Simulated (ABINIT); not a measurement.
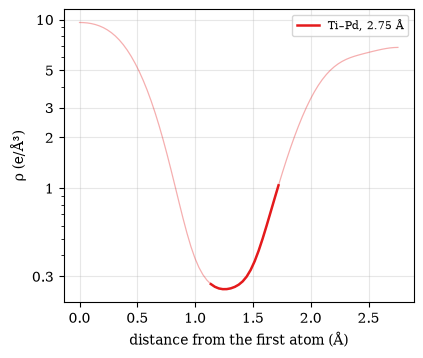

Figure 1: TiPd. Valence electron density along straight lines between neighbouring atoms. Thin, pale parts lie inside the atomic spheres.

Space group Pm-3m.

All numbers below come from Kohn-Sham DFT of a periodic cell, PBE, JTH PAW PBE v2.0 (ABINIT 10.8.3).

In a PAW calculation such maps are meaningful between the atoms, not at the nuclei.

Question: What can be read from the curves?

Answer: Ti–Pd (2.75 Å): ρ is about 0.27 e/Å³ halfway.

The PBE band structure behind this (2 atoms in its input) took 38 s of wall time on one thread of AMD EPYC 9R45 (Zen 5). Command: `abinit run.abi > log 2>&1`. The host was shared with other jobs, which can slow a run.
